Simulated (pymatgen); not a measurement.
# SrNi₂As₂: X-ray powder diffraction

SrNi₂As₂ is tetragonal, space group I4/mmm (No. 139). This is a computed pattern, not a measured one: kinematic X-ray intensities for Cu Kα₁ radiation (1.5406 Å) from 5° to 80°, with the atoms at rest and neutral spherical atoms. Lines under 1 % of the strongest are left out.

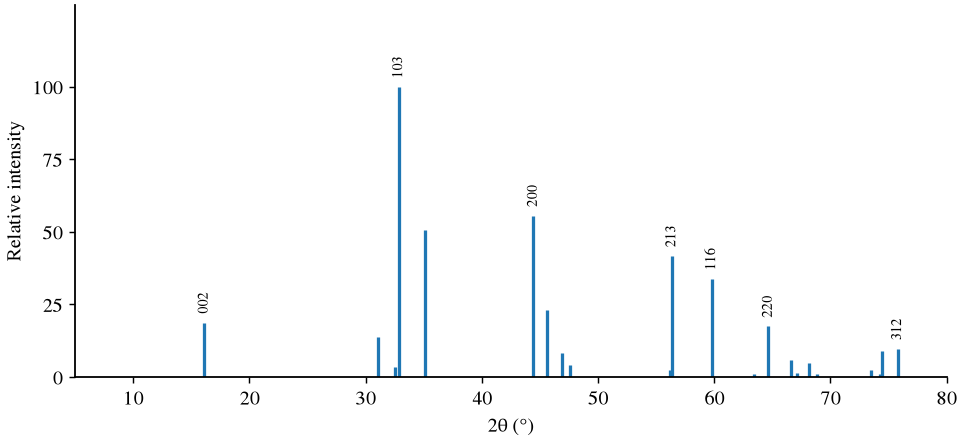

## Exercises

1. Which spacing of lattice planes gives the strongest line?
2. Where would the line at 59.78° stand with Cr Kα radiation (2.291 Å)?
3. (200) stands at 44.45° and (002) at 16.11°. What are a and c of this tetragonal cell?

## Answers

1. d = λ / (2 sin θ) = 1.5406 / (2 × sin 16.425°) = 2.724 Å; the planes are (103).
2. The spacing stays at 1.546 Å, so sin θ = 2.291 / (2 × 1.546) = 0.7409 and 2θ = 95.6°.
3. (200) gives a = d√(h² + k²) = 2.037 × 2.000 = 4.07 Å; (002) gives c = 2d = 2 × 5.496 = 10.99 Å.

Measured cost: 2.4 s on 1 thread of Arm Neoverse N1, shared host (pymatgen, X-ray powder pattern, SrNi2As2).
